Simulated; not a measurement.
# Geometry relaxation of Ti₄Al₃N₃ (part 1 of 3)

Ti₄Al₃N₃ (interface cell, 20 atoms in the cell), computed with DFT PBE, scalar-relativistic, plane waves, PAW, no spin polarisation.

The structure derives from an entry of the Crystallography Open Database. It belongs to a series of runs on one base structure; here: film shifted by (0, 0) in the plane. Figures and captions count atoms from 1; the log counts them from 0 in places.

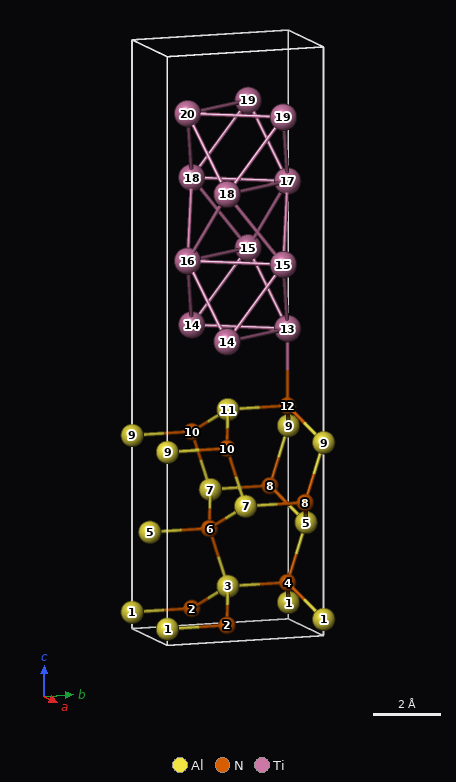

Figure 1. The structure as given in the input (ball-and-stick view of the cell of the calculation, seen slightly off an axis; atoms are numbered from 1 in the order of the input).

Input file:
```yaml
crystal:
  lattice:
    - [3.1302395627, 0.0, 0.0]
    - [0.0, 5.0179796555, 0.0]
    - [0.0, 0.0, 18.0558392159]
  atoms:
    - { symbol: Al, position: [0.0, 0.0017287175, 0.0276918726] }
    - { symbol: "N", position: [0.0, 0.3832712825, 0.0276918726] }
    - { symbol: Al, position: [-0.5, 0.5017287175, 0.0777378614] }
    - { symbol: "N", position: [-0.5, 0.8832712825, 0.0777378614] }
    - { symbol: Al, position: [-0.5, 0.0017287175, 0.177829839] }
    - { symbol: "N", position: [-0.5, 0.3832712825, 0.177829839] }
    - { symbol: Al, position: [-1.0, 0.5017287175, 0.2278758278] }
    - { symbol: "N", position: [-1.0, 0.8832712825, 0.2278758278] }
    - { symbol: Al, position: [-1.0, 0.0017287175, 0.3279678054] }
    - { symbol: "N", position: [-1.0, 0.3832712825, 0.3279678054] }
    - { symbol: Al, position: [-1.5, 0.5017287175, 0.3780137942] }
    - { symbol: "N", position: [-1.5, 0.8832712825, 0.3780137942] }
    - { symbol: Ti, position: [-1.5, 0.8832712825, 0.5092732705] }
    - { symbol: Ti, position: [-1.0, 1.3832712825, 0.5092732705] }
    - { symbol: Ti, position: [-1.0, 0.7439481646, 0.6344494503] }
    - { symbol: Ti, position: [-1.5, 1.2439481646, 0.6344494503] }
    - { symbol: Ti, position: [-1.5, 0.8832712825, 0.75962563] }
    - { symbol: Ti, position: [-1.0, 1.3832712825, 0.75962563] }
    - { symbol: Ti, position: [-1.0, 0.7439481646, 0.8848018098] }
    - { symbol: Ti, position: [-1.5, 1.2439481646, 0.8848018098] }
basis:
  ecutwfc: 420
kpoints:
  mp_grid: { grid: [11, 7, 2] }
hamiltonian:
  xc: pbe
scf:
  occupations: { method: gaussian, width: 0.1 }
output:
  forces: true
  stress: true
  eigenvalues: true
  populations: true
  write_density: true
  write_potential: true
  elf: true
  volumetric_format: npy
relax:
  adjacent_minimum: "off"
  f_tol: 0.02
  max_steps: 70
  cell: { fix: [a, b, gamma, alpha, beta], stress_tol: 0.15 }
```

Machine: 4 threads of Intel Xeon @ 2.70GHz, 189 GiB of memory available, shared host.

Run as:
```bash
dft run input.yaml --threads 4 --pin off --max-ram 10240MiB --backend cpu --events-out ev --progress --plain --runs-dir out
```

Log:
```
Engine: dft, x86_64-unknown-linux-gnu
Pseudopotentials: kind: paw
Pseudopotential: Al, paw, valence charge 3, recommended cutoff 420 eV (normal), Al.paw
Pseudopotential: N, paw, valence charge 5, recommended cutoff 420 eV (normal), N.paw
Pseudopotential: Ti, paw, valence charge 12, recommended cutoff 420 eV (normal), Ti.paw
Functional definition: PBE
  parameter kappa = 0.804
  parameter beta = 0.06672455060314922
  exchange = pbe_x(kappa = kappa, mu = beta*pi^2/3)
  correlation = pbe_c(beta = beta)
Crystal: 20 atoms, lattice volume = 283.612 Å³
Basis set: ecut = 420 eV, 5563 PW (Γ), exchange–correlation on 48×72×250 points (8 copies of the dense FFT grid, shifted against one another)
Bands: 92, of which v1, the nominal top of the filled ones, is band 72 counted from 1 (71 counted from 0)
Symmetry: 2 space group operations
Space group: Pm (ITA 6), of the structure as read, at distance tolerance 6.6e-5 Å
k-points: 48 of 154 (time reversal used)
Non-local potential: Al, projectors of the file, l = 0: 2, l = 1: 2, l = 2: 1
Non-local potential: N, projectors of the file, l = 0: 2, l = 1: 2, l = 2: 1
Non-local potential: Ti, projectors of the file, l = 0: 3, l = 1: 2, l = 2: 3, l = 3: 1
PAW form: soft (Blöchl's): semilocal exchange-correlation on the pseudo side does not see the compensation charge
PAW one-centre angular grid: Al, 110 points (default); XC on 64 Gauss nodes
PAW one-centre angular grid: N, 110 points (default); XC on 64 Gauss nodes
PAW one-centre angular grid: Ti, 590 points (default); XC on 64 Gauss nodes
Initial density: superposition of atomic densities (neutral atoms: chi_scale 0, normalization atom), corrected by the library's trained network
Initial wavefunctions: pseudopotential atomic-orbital guess
Functional: x = pbe(κ = 0.804, μ = 0.2195149727645171), c = pbe(β = 0.06672455060314922)
SCF iter   1: F=—  HF=-25538.469672 eV  |F-HF|=—  |Δ(HF+E_count)|=         —  Δρ=1.03e-2  dr2=2.91e0  ethr=1.77e-3  ⟨swp⟩=7.2  Hψ=19089  notcnv=0
preconditioner: auto → Kerker (q_TF=auto, 2.437 Å⁻¹)  [metal: Δε(μ)=0.017 eV  Ē_g=5.792 eV  σ=0.100 eV  W_gap=0.09  n_scr=66 (ndim 8)  ℏωp=19.7 eV  f_vac=0.000  D(μ)=13.64/eV (n_scr^D=134)]
SCF iter   2: F=—  HF=-25538.423457 eV  |F-HF|=—  |Δ(HF+E_count)|=   4.62e-2  Δρ=4.81e-3  dr2=7.41e-1  ethr=1.77e-3  ⟨swp⟩=1.0  Hψ=5088  notcnv=0
SCF iter   3: F=—  HF=-25538.407131 eV  |F-HF|=—  |Δ(HF+E_count)|=   1.63e-2  Δρ=1.07e-3  dr2=3.56e-2  ethr=5.15e-4  ⟨swp⟩=1.0  Hψ=4008  notcnv=0
SCF iter   4: F=—  HF=-25538.405245 eV  |F-HF|=—  |Δ(HF+E_count)|=   1.89e-3  Δρ=4.93e-4  dr2=1.57e-2  ethr=2.47e-5  ⟨swp⟩=1.9  Hψ=4061  notcnv=0
SCF iter   5: F=—  HF=-25538.404471 eV  |F-HF|=—  |Δ(HF+E_count)|=   7.74e-4  Δρ=2.76e-4  dr2=5.43e-3  ethr=1.09e-5  ⟨swp⟩=1.0  Hψ=4008  notcnv=0
SCF iter   6: F=—  HF=-25538.404072 eV  |F-HF|=—  |Δ(HF+E_count)|=   3.99e-4  Δρ=1.56e-4  dr2=1.27e-3  ethr=3.77e-6  ⟨swp⟩=1.5  Hψ=4041  notcnv=0
SCF iter   7: F=—  HF=-25538.403952 eV  |F-HF|=—  |Δ(HF+E_count)|=   1.20e-4  Δρ=1.16e-4  dr2=3.34e-4  ethr=8.79e-7  ⟨swp⟩=1.8  Hψ=4246  notcnv=0
SCF iter   8: F=—  HF=-25538.403914 eV  |F-HF|=—  |Δ(HF+E_count)|=   3.77e-5  Δρ=7.54e-5  dr2=1.13e-4  ethr=2.32e-7  ⟨swp⟩=2.0  Hψ=5269  notcnv=0
SCF iter   9: F=—  HF=-25538.403900 eV  |F-HF|=—  |Δ(HF+E_count)|=   1.34e-5  Δρ=3.36e-5  dr2=1.73e-5  ethr=7.84e-8  ⟨swp⟩=2.0  Hψ=5383  notcnv=0
SCF iter  10: F=—  HF=-25538.403276 eV  |F-HF|=—  |Δ(HF+E_count)|=   6.24e-4  Δρ=1.63e-5  dr2=4.73e-6  ethr=1.20e-8  ⟨swp⟩=2.0  Hψ=6310  notcnv=0  defer=12
SCF iter  11: F=—  HF=-25538.403276 eV  |F-HF|=—  |Δ(HF+E_count)|=   3.07e-7  Δρ=9.64e-6  dr2=1.33e-6  ethr=3.29e-9  ⟨swp⟩=2.0  Hψ=4936  notcnv=0  defer=12
SCF iter  12: F=—  HF=-25538.403276 eV  |F-HF|=—  |Δ(HF+E_count)|=   1.41e-7  Δρ=4.26e-6  dr2=3.24e-7  ethr=9.23e-10  ⟨swp⟩=2.0  Hψ=5525  notcnv=0  defer=12
SCF iter  13: F=-25538.403276 eV  HF=-25538.403276 eV  |F-HF|=8.46e-8  |Δ(HF+E_count)|=   3.06e-8  Δρ=2.28e-6  dr2=9.33e-8  ethr=6.94e-11  ⟨swp⟩=14.2  Hψ=26723  notcnv=0
SCF 1 converged in 13 iterations: F = -25538.403276 eV  dr2 = 9.33e-8
  greatest PAW one-centre occupation: 0.999 electrons in one spin orbital (limit 2), on the Ti atom at site 16 (counted from 0), in its partial waves of l = 0
relax step   1: F+E_penalty+E_count = -25538.40327590 eV  Δ(F+E_penalty+E_count) = +0.000e0 eV  max|allowed force component| = 2.236e0 eV/Å  Δτ_max = 0.0000 Å  P = -3.862 GPa  Ω = 283.612 Å³  fix = [a, b, alpha, beta, gamma]  reactions: a -4.139, b -1.961 GPa; alpha -0.350 GPa/rad  (13 SCF iters, dr2 threshold 1.00e-7 eV, accepted)
Crystal: 20 atoms, lattice volume = 277.172 Å³
Basis set: ecut = 420 eV, 5421 PW (Γ), exchange–correlation on 48×72×250 points (8 copies of the dense FFT grid, shifted against one another)
Initial density: handed on by an earlier stage of this run
Initial wavefunctions: those handed on with the density
iter 1 solved again at ethr=1.95e-3 eV; its pass at ethr=3.10e-3 eV (dr2=2.81e0 eV) is discarded
SCF iter   1: F=—  HF=-25539.738955 eV  |F-HF|=—  |Δ(HF+E_count)|=         —  Δρ=1.83e-2  dr2=2.82e0  ethr=1.95e-3  ⟨swp⟩=1.1  Hψ=25728  notcnv=0
preconditioner: auto → Kerker (q_TF=auto, 2.446 Å⁻¹)  [metal: Δε(μ)=0.004 eV  Ē_g=5.880 eV  σ=0.100 eV  W_gap=0.02  n_scr=60 (ndim 8)  ℏωp=19.9 eV  f_vac=0.000  D(μ)=13.19/eV (n_scr^D=126)]
SCF iter   2: F=—  HF=-25539.579710 eV  |F-HF|=—  |Δ(HF+E_count)|=   1.59e-1  Δρ=9.01e-3  dr2=1.13e0  ethr=1.95e-3  ⟨swp⟩=2.1  Hψ=4648  notcnv=0
SCF iter   3: F=—  HF=-25539.494873 eV  |F-HF|=—  |Δ(HF+E_count)|=   8.48e-2  Δρ=2.18e-3  dr2=4.71e-1  ethr=7.87e-4  ⟨swp⟩=1.8  Hψ=4589  notcnv=0
SCF iter   4: F=—  HF=-25539.467017 eV  |F-HF|=—  |Δ(HF+E_count)|=   2.79e-2  Δρ=1.50e-3  dr2=1.77e-1  ethr=3.27e-4  ⟨swp⟩=1.0  Hψ=4738  notcnv=0  defer=2
SCF iter   5: F=—  HF=-25539.453598 eV  |F-HF|=—  |Δ(HF+E_count)|=   1.34e-2  Δρ=9.79e-4  dr2=3.46e-2  ethr=1.23e-4  ⟨swp⟩=1.2  Hψ=4581  notcnv=0  defer=4
SCF iter   6: F=—  HF=-25539.449682 eV  |F-HF|=—  |Δ(HF+E_count)|=   3.92e-3  Δρ=5.08e-4  dr2=5.52e-3  ethr=2.40e-5  ⟨swp⟩=2.0  Hψ=4972  notcnv=0  defer=4
SCF iter   7: F=—  HF=-25539.448687 eV  |F-HF|=—  |Δ(HF+E_count)|=   9.95e-4  Δρ=3.53e-4  dr2=1.35e-3  ethr=3.83e-6  ⟨swp⟩=2.0  Hψ=5026  notcnv=0  defer=4
SCF iter   8: F=—  HF=-25539.448460 eV  |F-HF|=—  |Δ(HF+E_count)|=   2.27e-4  Δρ=1.84e-4  dr2=2.29e-4  ethr=9.38e-7  ⟨swp⟩=2.0  Hψ=5807  notcnv=0  defer=17
SCF iter   9: F=—  HF=-25539.448407 eV  |F-HF|=—  |Δ(HF+E_count)|=   5.26e-5  Δρ=7.01e-5  dr2=2.40e-5  ethr=1.59e-7  ⟨swp⟩=2.0  Hψ=5733  notcnv=0  defer=23
SCF iter  10: F=—  HF=-25539.448403 eV  |F-HF|=—  |Δ(HF+E_count)|=   3.94e-6  Δρ=2.42e-5  dr2=2.95e-6  ethr=1.67e-8  ⟨swp⟩=2.0  Hψ=5866  notcnv=0  defer=25
SCF iter  11: F=-25539.448403 eV  HF=-25539.448403 eV  |F-HF|=4.61e-7  |Δ(HF+E_count)|=   3.29e-7  Δρ=8.56e-6  dr2=5.83e-7  ethr=1.39e-9  ⟨swp⟩=16.6  Hψ=32395  notcnv=0
SCF 2 converged in 11 iterations: F = -25539.448403 eV  dr2 = 5.83e-7
[... from here on the iterations of each SCF are left out, up to the last one ...]
relax step   2: F+E_penalty+E_count = -25539.44840257 eV  Δ(F+E_penalty+E_count) = -1.045e0 eV  max|allowed force component| = 1.284e0 eV/Å  Δτ_max = 0.1919 Å  P = -2.014 GPa  Ω = 277.172 Å³  energy of the carried Pulay correction = +9.223e-3 eV  fix = [a, b, alpha, beta, gamma]  reactions: a -3.878, b -0.697 GPa; alpha -0.878 GPa/rad  (11 SCF iters, dr2 threshold 2.00e-6 eV, accepted)
Crystal: 20 atoms, lattice volume = 271.529 Å³
Basis set: ecut = 420 eV, 5315 PW (Γ), exchange–correlation on 48×72×250 points (8 copies of the dense FFT grid, shifted against one another)
preconditioner: auto → Kerker (q_TF=auto, 2.455 Å⁻¹)  [metal: Δε(μ)=0.005 eV  Ē_g=6.401 eV  σ=0.100 eV  W_gap=0.03  n_scr=60 (ndim 8)  ℏωp=20.2 eV  f_vac=0.000  D(μ)=13.11/eV (n_scr^D=122)]
the search or the solves at the SCF's close seem to have found levels that the self-consistency loop had missed (the run counts 1). By its estimate they hold under 1e-12 electrons; where the run keeps them, the occupations were computed again with them
SCF 3 converged in 11 iterations: F = -25539.639437 eV  dr2 = 3.91e-7
relax step   3: F+E_penalty+E_count = -25539.63943684 eV  Δ(F+E_penalty+E_count) = -1.910e-1 eV  max|allowed force component| = 2.460e0 eV/Å  Δτ_max = 0.1947 Å  P = +0.336 GPa  Ω = 271.529 Å³  energy of the carried Pulay correction = +1.748e-2 eV  fix = [a, b, alpha, beta, gamma]  reactions: a -3.916, b -0.188 GPa; alpha -1.797 GPa/rad  (11 SCF iters, dr2 threshold 2.00e-6 eV, accepted)
Crystal: 20 atoms, lattice volume = 271.903 Å³
Basis set: ecut = 420 eV, 5319 PW (Γ), exchange–correlation on 48×72×250 points (8 copies of the dense FFT grid, shifted against one another)
preconditioner: auto → Kerker (q_TF=auto, 2.454 Å⁻¹)  [metal: Δε(μ)=0.004 eV  Ē_g=6.646 eV  σ=0.100 eV  W_gap=0.02  n_scr=60 (ndim 8)  ℏωp=20.1 eV  f_vac=0.000  D(μ)=12.98/eV (n_scr^D=122)]
the search or the solves at the SCF's close seem to have found levels that the self-consistency loop had missed (the run counts 2). By its estimate they hold under 1e-12 electrons; where the run keeps them, the occupations were computed again with them
SCF 4 converged in 11 iterations: F = -25539.886524 eV  dr2 = 1.73e-6
relax step   4: F+E_penalty+E_count = -25539.88652361 eV  Δ(F+E_penalty+E_count) = -2.471e-1 eV  max|allowed force component| = 1.053e0 eV/Å  Δτ_max = 0.2000 Å  P = -0.718 GPa  Ω = 271.903 Å³  energy of the carried Pulay correction = +1.693e-2 eV  fix = [a, b, alpha, beta, gamma]  reactions: a -4.093, b -1.111 GPa; alpha -2.251 GPa/rad  (11 SCF iters, dr2 threshold 2.00e-6 eV, accepted)
Crystal: 20 atoms, lattice volume = 274.593 Å³
Basis set: ecut = 420 eV, 5377 PW (Γ), exchange–correlation on 48×72×250 points (8 copies of the dense FFT grid, shifted against one another)
preconditioner: auto → Kerker (q_TF=auto, 2.450 Å⁻¹)  [metal: Δε(μ)=0.006 eV  Ē_g=6.641 eV  σ=0.100 eV  W_gap=0.03  n_scr=60 (ndim 8)  ℏωp=20.0 eV  f_vac=0.000  D(μ)=11.55/eV (n_scr^D=104)]
the search or the solves at the SCF's close seem to have found levels that the self-consistency loop had missed (the run counts 2). By its estimate they hold under 1e-12 electrons; where the run keeps them, the occupations were computed again with them
SCF 5 converged in 11 iterations: F = -25539.978208 eV  dr2 = 1.93e-6
  Residual-converged pass: ⟨swp⟩=1.0  Hψ=4609  notcnv=0  max |occ|·‖R‖ = 7.0e-9 eV (tolerance 1.0e-8 eV)  dr2=1.93e-6  dr2_onsite=2.47e-8  max |Δocc| = 7.0e-11
relax step   5: F+E_penalty+E_count = -25539.97820773 eV  Δ(F+E_penalty+E_count) = -9.168e-2 eV  max|allowed force component| = 2.096e-1 eV/Å  Δτ_max = 0.0812 Å  P = -2.339 GPa  Ω = 274.593 Å³  energy of the carried Pulay correction = +1.298e-2 eV  fix = [a, b, alpha, beta, gamma]  reactions: a -5.081, b -2.084 GPa; alpha -2.353 GPa/rad  (11 SCF iters, dr2 threshold 2.00e-6 eV, accepted)
Crystal: 20 atoms, lattice volume = 274.213 Å³
Basis set: ecut = 420 eV, 5373 PW (Γ), exchange–correlation on 48×72×250 points (8 copies of the dense FFT grid, shifted against one another)
preconditioner: auto → Kerker (q_TF=auto, 2.451 Å⁻¹)  [metal: Δε(μ)=0.003 eV  Ē_g=6.502 eV  σ=0.100 eV  W_gap=0.02  n_scr=60 (ndim 8)  ℏωp=20.1 eV  f_vac=0.000  D(μ)=11.56/eV (n_scr^D=104)]
SCF 6 converged in 9 iterations: F = -25539.990499 eV  dr2 = 1.66e-6
relax step   6: F+E_penalty+E_count = -25539.99049909 eV  Δ(F+E_penalty+E_count) = -1.229e-2 eV  max|allowed force component| = 1.798e-1 eV/Å  Δτ_max = 0.0688 Å  P = -2.431 GPa  Ω = 274.213 Å³  energy of the carried Pulay correction = +1.353e-2 eV  fix = [a, b, alpha, beta, gamma]  reactions: a -5.306, b -2.180 GPa; alpha -2.131 GPa/rad  (9 SCF iters, dr2 threshold 2.00e-6 eV, accepted)
Crystal: 20 atoms, lattice volume = 274.289 Å³
preconditioner: auto → Kerker (q_TF=auto, 2.450 Å⁻¹)  [metal: Δε(μ)=0.005 eV  Ē_g=6.490 eV  σ=0.100 eV  W_gap=0.03  n_scr=60 (ndim 8)  ℏωp=20.1 eV  f_vac=0.000  D(μ)=11.42/eV (n_scr^D=104)]
SCF 7 converged in 8 iterations: F = -25539.994874 eV  dr2 = 1.39e-6
relax step   7: F+E_penalty+E_count = -25539.99487385 eV  Δ(F+E_penalty+E_count) = -4.375e-3 eV  max|allowed force component| = 4.442e-2 eV/Å  Δτ_max = 0.0204 Å  P = -2.535 GPa  Ω = 274.289 Å³  energy of the carried Pulay correction = +1.342e-2 eV  fix = [a, b, alpha, beta, gamma]  reactions: a -5.334, b -2.211 GPa; alpha -2.036 GPa/rad  (8 SCF iters, dr2 threshold 2.00e-6 eV, accepted)
Crystal: 20 atoms, lattice volume = 274.354 Å³
preconditioner: auto → Kerker (q_TF=auto, 2.450 Å⁻¹)  [metal: Δε(μ)=0.004 eV  Ē_g=6.490 eV  σ=0.100 eV  W_gap=0.02  n_scr=60 (ndim 8)  ℏωp=20.1 eV  f_vac=0.000  D(μ)=11.61/eV (n_scr^D=104)]
SCF 8 converged in 9 iterations: F = -25539.995348 eV  dr2 = 1.02e-7
relax step   8: F+E_penalty+E_count = -25539.99534772 eV  Δ(F+E_penalty+E_count) = -4.739e-4 eV  max|allowed force component| = 2.424e-2 eV/Å  Δτ_max = 0.0089 Å  P = -2.550 GPa  Ω = 274.354 Å³  energy of the carried Pulay correction = +1.333e-2 eV  fix = [a, b, alpha, beta, gamma]  reactions: a -5.388, b -2.253 GPa; alpha -2.028 GPa/rad  (9 SCF iters, dr2 threshold 1.23e-7 eV, accepted)
Crystal: 20 atoms, lattice volume = 274.358 Å³
preconditioner: auto → Kerker (q_TF=auto, 2.450 Å⁻¹)  [metal: Δε(μ)=0.003 eV  Ē_g=6.482 eV  σ=0.100 eV  W_gap=0.02  n_scr=60 (ndim 8)  ℏωp=20.1 eV  f_vac=0.000  D(μ)=11.49/eV (n_scr^D=104)]
SCF 9 converged in 7 iterations: F = -25539.995425 eV  dr2 = 2.48e-8
relax step   9: F+E_penalty+E_count = -25539.99542457 eV  Δ(F+E_penalty+E_count) = -7.685e-5 eV  max|allowed force component| = 7.730e-3 eV/Å  Δτ_max = 0.0027 Å  P = -2.552 GPa  Ω = 274.358 Å³  energy of the carried Pulay correction = +1.332e-2 eV  fix = [a, b, alpha, beta, gamma]  reactions: a -5.388, b -2.265 GPa; alpha -2.028 GPa/rad  (7 SCF iters, dr2 threshold 3.67e-8 eV, accepted)
Basis set: ecut = 420 eV, 5373 PW (Γ), exchange–correlation on 48×72×240 points (8 copies of the dense FFT grid, shifted against one another)
Initial wavefunctions: pseudopotential atomic-orbital guess (no wavefunctions were taken with the density)
iter 1 solved again at ethr=1.53e-6 eV; its pass at ethr=3.10e-3 eV (dr2=2.21e-3 eV) is discarded
SCF iter   1: F=—  HF=-25539.985416 eV  |F-HF|=—  |Δ(HF+E_count)|=         —  Δρ=1.31e-4  dr2=6.17e-6  ethr=1.53e-6  ⟨swp⟩=3.1  Hψ=27958  notcnv=0
eigensolver tolerance schedule: the retry pair's looser diagonalisation over-reported the residual by 356.25 of it (diagonalisation noise at 0.21 of the residual, at the tolerance the schedule requests for it); recorded, not acted on — ethr = c·dr2/N_el stays at c = 1.0e-1
preconditioner: auto → Kerker (q_TF=auto, 2.450 Å⁻¹)  [metal: Δε(μ)=0.001 eV  Ē_g=6.482 eV  σ=0.100 eV  W_gap=0.01  n_scr=60 (ndim 8)  ℏωp=20.1 eV  f_vac=0.000  D(μ)=11.51/eV (n_scr^D=104)]
SCF iter   2: F=—  HF=-25539.985510 eV  |F-HF|=—  |Δ(HF+E_count)|=   9.36e-5  Δρ=6.78e-5  dr2=1.38e-6  ethr=4.29e-9  ⟨swp⟩=2.1  Hψ=7389  notcnv=0
SCF iter   3: F=—  HF=-25539.985517 eV  |F-HF|=—  |Δ(HF+E_count)|=   6.69e-6  Δρ=1.13e-5  dr2=5.25e-8  ethr=9.56e-10  ⟨swp⟩=2.0  Hψ=5795  notcnv=0
SCF iter   4: F=—  HF=-25539.985517 eV  |F-HF|=—  |Δ(HF+E_count)|=   1.91e-7  Δρ=1.05e-6  dr2=3.10e-9  ethr=3.65e-11  ⟨swp⟩=2.0  Hψ=6103  notcnv=0
iter 5 did not close the SCF: its close was put off for the readings that it lacked (scf_convergence_deferred on its scf_iter line)
SCF iter   5: F=-25539.985517 eV  HF=-25539.985517 eV  |F-HF|=1.35e-9  |Δ(HF+E_count)|=  6.26e-10  Δρ=3.63e-7  dr2=1.61e-9  ethr=2.15e-12  ⟨swp⟩=2.0  Hψ=6024  notcnv=0
SCF iter   6: F=-25539.985517 eV  HF=-25539.985517 eV  |F-HF|=7.71e-10  |Δ(HF+E_count)|=  4.73e-11  Δρ=2.14e-7  dr2=8.40e-10  ethr=1.12e-12  ⟨swp⟩=6.8  Hψ=20186  notcnv=0
SCF 10 converged in 6 iterations: F = -25539.985517 eV  dr2 = 8.40e-10
relax step  10: F+E_penalty+E_count = -25539.98551698 eV  Δ(F+E_penalty+E_count) = +9.908e-3 eV  max|allowed force component| = 7.425e-3 eV/Å  Δτ_max = 0.0000 Å  P = -2.612 GPa  Ω = 274.358 Å³  fix = [a, b, alpha, beta, gamma]  reactions: a -5.427, b -2.302 GPa; alpha -2.028 GPa/rad  stress off target by 1.07e-1 GPa on what of the cell is left free  SCF on the basis re-selected at this cell (its energy is not comparable with the rows above)  (6 SCF iters)
```

The PBE cell relaxation behind this (20 atoms in its input) needed 8.9 min of wall time on 4 threads of Intel Xeon at 2.7 GHz. The machine was shared with other jobs. The program was a development build.
